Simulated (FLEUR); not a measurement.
**Energy of TmSb along an even scaling of the cell**

System: TmSb (Fm-3m, 2 atoms in the cell).
Method: Kohn-Sham DFT of a periodic cell, RPBE, all-electron, spin-polarised (FLEUR MaX-R8.1 (later development tree)).

The 5 runs differ only in the geometry, by an even scaling of the cell at fixed fractional positions. The structure derives from an entry of the Crystallography Open Database.

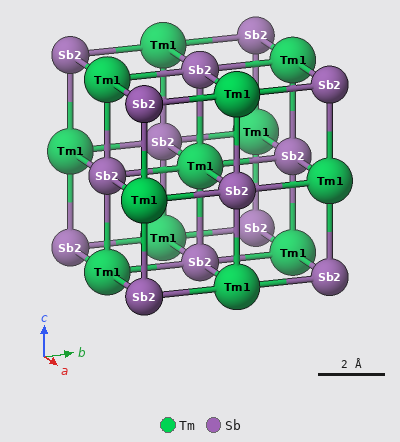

Figure 1. The structure of run 3 (ball-and-stick view of the cell 4 times as large as that of the calculation, set on its symmetry axes, seen slightly off an axis; atoms are numbered from 1 in the order of the input).

**Input of run 3**
```
<?xml version="1.0" encoding="UTF-8" standalone="no"?>
<fleurInput fleurInputVersion="0.39">
   <comment>
      TmSb                                                                                                
   </comment>
   <calculationSetup>
      <cutoffs Kmax="4.1" Gmax="12.7" GmaxXC="12.7" numbands="0"/>
      <scfLoop itmax="60" minDistance="0.00001" maxIterBroyd="15" imix="Anderson" alpha="0.05" precondParam="0.0" spinf="2.0" sdNocoIR="T"/>
      <coreElectrons ctail="T" frcor="F" kcrel="0" coretail_lmax="0"/>
      <xcFunctional name="Rpbe" relativisticCorrections="F"/>
      <magnetism jspins="2"/>
      <soc l_soc="F" theta="0.0" phi="0.0" spav="F"/>
      <expertModes spex="0" secvar="F"/>
      <geometryOptimization l_f="F" forcealpha="1.0" forcemix="BFGS" epsdisp="0.00001" epsforce="0.00001"/>
      <ldaU l_linMix="F" mixParam="0.05" spinf="1.0"/>
   </calculationSetup>
   <cell>
      <bzIntegration valenceElectrons="44.0" mode="hist" fermiSmearingEnergy="0.00183747">
         <kPointListSelection listName="default-1"/>
         <!-- k-points included here -->
         <xi:include xmlns:xi="http://www.w3.org/2001/XInclude" href="kpts.xml"> </xi:include>
      </bzIntegration>
      <!-- symmetry operations included here -->
      <xi:include xmlns:xi="http://www.w3.org/2001/XInclude" href="sym.xml"> </xi:include>
      <bulkLattice scale="1.0000000000">
         <bravaisMatrix>
            <row-1>    0.0000000000000000     5.7687669405664197     5.7687669405664197</row-1>
            <row-2>    5.7687669405664197     0.0000000000000000     5.7687669405664197</row-2>
            <row-3>    5.7687669405664197     5.7687669405664197     0.0000000000000000</row-3>
         </bravaisMatrix>
      </bulkLattice>
   </cell>
   <atomSpecies>
      <species name="Thulium (T2.001" element="Tm" atomicNumber="69">
         <mtSphere radius="2.66" gridPoints="879" logIncrement="0.015"/>
         <atomicCutoffs lmax="11" lnonsphr="8"/>
         <electronConfig flipSpins="F">
            <coreConfig>(1s1/2) (2s1/2) (2p1/2) (2p3/2) (3s1/2) (3p1/2) (3p3/2) (4s1/2) (3d3/2) (3d5/2) (4p1/2) (4p3/2) (4d3/2) (4d5/2)</coreConfig>
            <valenceConfig>(5s1/2) (5p1/2) (5p3/2) (6s1/2) (4f5/2) (4f7/2)</valenceConfig>
            <stateOccupation state="(4f5/2)" spinUp="3.0" spinDown="2.5714285714286"/>
            <stateOccupation state="(4f7/2)" spinUp="4.0" spinDown="3.4285714285714"/>
         </electronConfig>
         <energyParameters s="6" p="5" d="5" f="4"/>
         <lo type="SCLO" l="0" n="5" eDeriv="0"/>
         <lo type="HELO" l="1" n="6" eDeriv="0"/>
         <lo type="HELO" l="1" n="6" eDeriv="1"/>
         <lo type="SCLO" l="2" n="5" eDeriv="2"/>
         <lo type="SCLO" l="3" n="4" eDeriv="2"/>
      </species>
      <species name="Antimony (Sb)" element="Sb" atomicNumber="51">
         <mtSphere radius="2.45" gridPoints="837" logIncrement="0.015"/>
         <atomicCutoffs lmax="10" lnonsphr="8"/>
         <electronConfig flipSpins="F">
            <coreConfig>(1s1/2) (2s1/2) (2p1/2) (2p3/2) (3s1/2) (3p1/2) (3p3/2) (4s1/2) (3d3/2) (3d5/2)</coreConfig>
            <valenceConfig>(4p1/2) (4p3/2) (5s1/2) (4d3/2) (4d5/2) (5p1/2) (5p3/2)</valenceConfig>
            <stateOccupation state="(5p1/2)" spinUp="0.500000" spinDown="0.500000"/>
            <stateOccupation state="(5p3/2)" spinUp="1.000000" spinDown="1.000000"/>
         </electronConfig>
         <energyParameters s="5" p="5" d="5" f="4"/>
         <lo type="SCLO" l="1" n="4" eDeriv="0"/>
         <lo type="SCLO" l="1" n="4" eDeriv="1"/>
         <lo type="SCLO" l="2" n="4" eDeriv="0"/>
         <lo type="SCLO" l="2" n="4" eDeriv="1"/>
         <lo type="SCLO" l="0" n="5" eDeriv="2"/>
         <lo type="SCLO" l="3" n="4" eDeriv="2"/>
      </species>
   </atomSpecies>
   <atomGroups>
      <atomGroup species="Thulium (T2.001">
         <relPos label="                   1">1.000/2.000 1.000/2.000 1.000/2.000</relPos>
         <force calculate="T" relaxXYZ="TTT"/>
      </atomGroup>
      <atomGroup species="Antimony (Sb)">
         <relPos label="                   2">.0000000000 .0000000000 .0000000000</relPos>
         <force calculate="T" relaxXYZ="TTT"/>
      </atomGroup>
   </atomGroups>
   <output dos="F" band="F" slice="F">
      <checks vchk="F" cdinf="F"/>
      <bandDOS minEnergy="-.5*Htr" maxEnergy="0.5*Htr" sigma="0.015" storeEVData="T"/>
      <vacuumDOS vacdos="F" integ="F" star="F" nstars="0" locx1="0.0" locy1="0.0" locx2="0.0" locy2="0.0" nstm="0" tworkf="0.0"/>
      <unfoldingBand unfoldBand="F" supercellX="1" supercellY="1" supercellZ="1"/>
      <plotting iplot="0" polar="F">
         <plot TwoD="T" vec1="  1.0  0.0  0.0" vec2="  0.0  1.0  0.0" vec3="  0.0  0.0  1.0" zero="  0.0  0.0  0.0" file="plot"/>
      </plotting>
      <chargeDensitySlicing numkpt="0" minEigenval="0.0" maxEigenval="0.0" nnne="0" pallst="F"/>
      <specialOutput eonly="F"/>
      <moessbauerParams electricFieldGradient="T" isomerShift="T" coreHyperfine="T" valenceHyperfine="T"/>
      <magneticCircularDichroism mcd="F" energyLo="-10.0" energyUp="0.0"/>
   </output>
  <!-- We include the file relax.xml here to enable relaxations (see documentation) -->
  <xi:include xmlns:xi="http://www.w3.org/2001/XInclude" href="relax.xml"> <xi:fallback/> </xi:include>
</fleurInput>
```

Command:
```bash
inpgen -f crystal.txt -profile fastHighL; fleur_MPI
```

Lattice vectors (Å) and fractional positions of run 3:
```
   0.000000    3.052700    3.052700
   3.052700    0.000000    3.052700
   3.052700    3.052700    0.000000
Tm  0.500000  0.500000  0.500000
Sb  0.000000  0.000000  0.000000
```

Run 4 has the same physical settings and fractional positions; its lattice vectors (Å) are:
```
   0.000000    3.092872    3.092872
   3.092872    0.000000    3.092872
   3.092872    3.092872    0.000000
```

**Results, with one run withheld**

```tsv
run	volume per atom (Å³)	free energy per atom, from the lowest run given (meV)
1	26.741	118.48
2	27.310	87.19
3	28.448	39.66
4	29.586	?
5	30.155	0.00
```

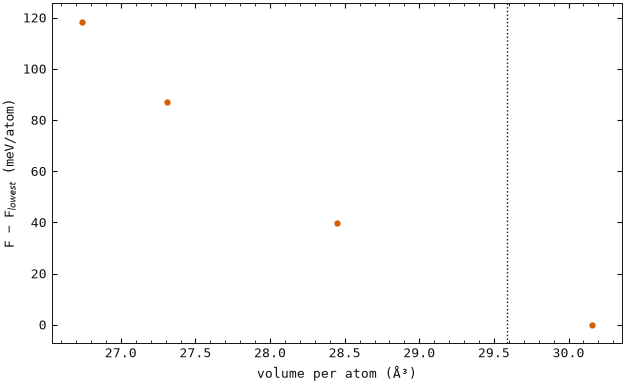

Figure 2. Free energy per atom of the runs given; the dotted line marks run 4.

Fit the runs given and predict run 4.

A quadratic polynomial in V^(−2/3) (the Birch–Murnaghan form), fitted to the 4 runs given, misses them by at most 0.03 meV per atom. With x = V^(−2/3) − 0.10816 Å⁻², it reads F = 51.727 + 14910 x + 8.9864e+05 x² (meV per atom). At run 4 it gives 9.52 meV per atom, and the run itself gives 9.55. The fit has no minimum inside this range.

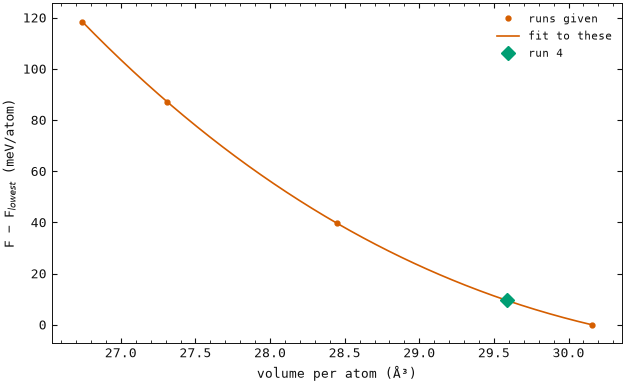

Figure 3. The fit and the withheld run.

**Output (run 4)**
```
Welcome to FLEUR        (www.flapw.de)
      MaX-Release 8.1          (www.max-centre.eu)

 ========== k-point set info ==========
 Selected k-point list: default-1
 k-point list type: mesh
 8 x 8 x 8
 Number of k points: 29

 ------------Calculation Setup---------------------------
 Number of MPI-tasks      :            1
 Number of PE/node        :            1
 Number of OMP-threads    :            1
 Most efficient MPI parallelization for:
           1          29
 Additional eigenvalue parallelization possible
 Number of basis functions:          565
 Approximate size of matrices (H+S) per k-point:         0.005 GB
 --------------------------------------------------------

 Iteration:     1   Distance:      67.83654469 me/bohr^3

 Iteration:     2   Distance:      19.88279350 me/bohr^3

 Iteration:     3   Distance:       9.13151589 me/bohr^3

 Iteration:     4   Distance:      10.20274788 me/bohr^3

 Iteration:     5   Distance:      12.50302154 me/bohr^3

 Iteration:     6   Distance:      12.08183546 me/bohr^3

 Iteration:     7   Distance:       6.95501566 me/bohr^3

 Iteration:     8   Distance:       4.02086543 me/bohr^3

 Iteration:     9   Distance:       5.18143638 me/bohr^3

 Iteration:    10   Distance:       5.50034498 me/bohr^3

 Iteration:    11   Distance:       5.32757808 me/bohr^3

 Iteration:    12   Distance:       1.80749924 me/bohr^3

 Iteration:    13   Distance:       1.30773712 me/bohr^3

 Iteration:    14   Distance:       1.51052968 me/bohr^3

 Iteration:    15   Distance:       1.23443422 me/bohr^3

 Iteration:    16   Distance:       0.35979333 me/bohr^3

 Iteration:    17   Distance:       0.28698017 me/bohr^3

 Iteration:    18   Distance:       0.25029831 me/bohr^3

 Iteration:    19   Distance:       0.76137352 me/bohr^3

 Iteration:    20   Distance:       0.16565297 me/bohr^3

 Iteration:    21   Distance:       0.28980503 me/bohr^3

 Iteration:    22   Distance:       0.24217722 me/bohr^3

 Iteration:    23   Distance:       0.17017840 me/bohr^3

 Iteration:    24   Distance:       0.06961444 me/bohr^3

 Iteration:    25   Distance:       0.00703511 me/bohr^3

 Iteration:    26   Distance:       0.00535177 me/bohr^3

 Iteration:    27   Distance:       0.00288843 me/bohr^3

 Iteration:    28   Distance:       0.00983388 me/bohr^3

 Iteration:    29   Distance:       0.00127388 me/bohr^3

 Iteration:    30   Distance:       0.00136998 me/bohr^3

 Iteration:    31   Distance:       0.00129301 me/bohr^3

 Iteration:    32   Distance:       0.00034066 me/bohr^3

 Iteration:    33   Distance:       0.00007567 me/bohr^3

 Iteration:    34   Distance:       0.00004044 me/bohr^3

 Iteration:    35   Distance:       0.00007368 me/bohr^3

 Iteration:    36   Distance:       0.00002059 me/bohr^3

 Iteration:    37   Distance:       0.00000465 me/bohr^3

 ********************************************************************
 Run finished successfully
 Stop message:
   all done
 ********************************************************************
```

Run times: 5 timed runs behind this (RPBE equation of state; inputs of 2 atoms) took 2.6 to 3.5 min of wall time each (median 3.1 min), on one thread of Arm Neoverse V2. The hosts were shared with other jobs.
